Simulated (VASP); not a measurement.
# SrCl₂: density of states

SrCl₂ in the cubic space group Fm3̄m, a = 6.994 Å. Calculated in VASP with the r²SCAN functional (10 × 10 × 10 k-points). The cell was relaxed with r²SCAN. Zero is the top of the valence band.

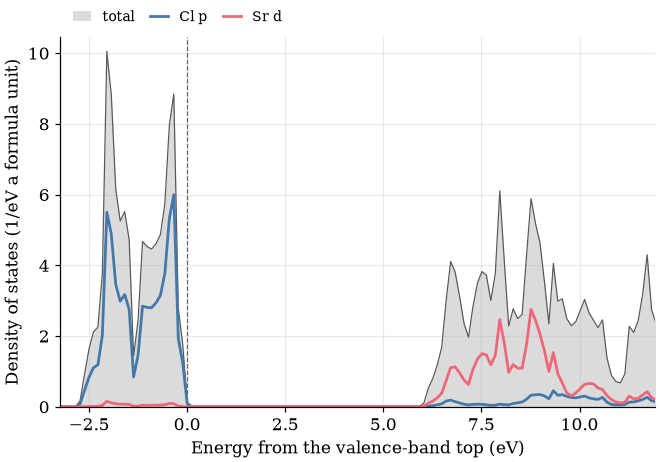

A gap of 5.93 eV parts the filled from the empty states on this mesh. The filled states reach without a break from zero down to about −2.7 eV and hold 12 electrons a formula unit; taken together they are mostly Cl p (about 60 %). The run's other 12 electrons a formula unit lie deeper. Gaps from r²SCAN tend to fall short of measured ones. Shares are parts of the total, and like the curves by orbital they count only what lies inside spheres round the atoms.

The run (VASP, SCF and DOS, r2SCAN, SrCl2, 3 atoms, k-mesh 10×10×10, cutoff 400 eV) took 2.7 min on 2 MPI ranks of AMD EPYC 7R43 (Zen 3), shared host.
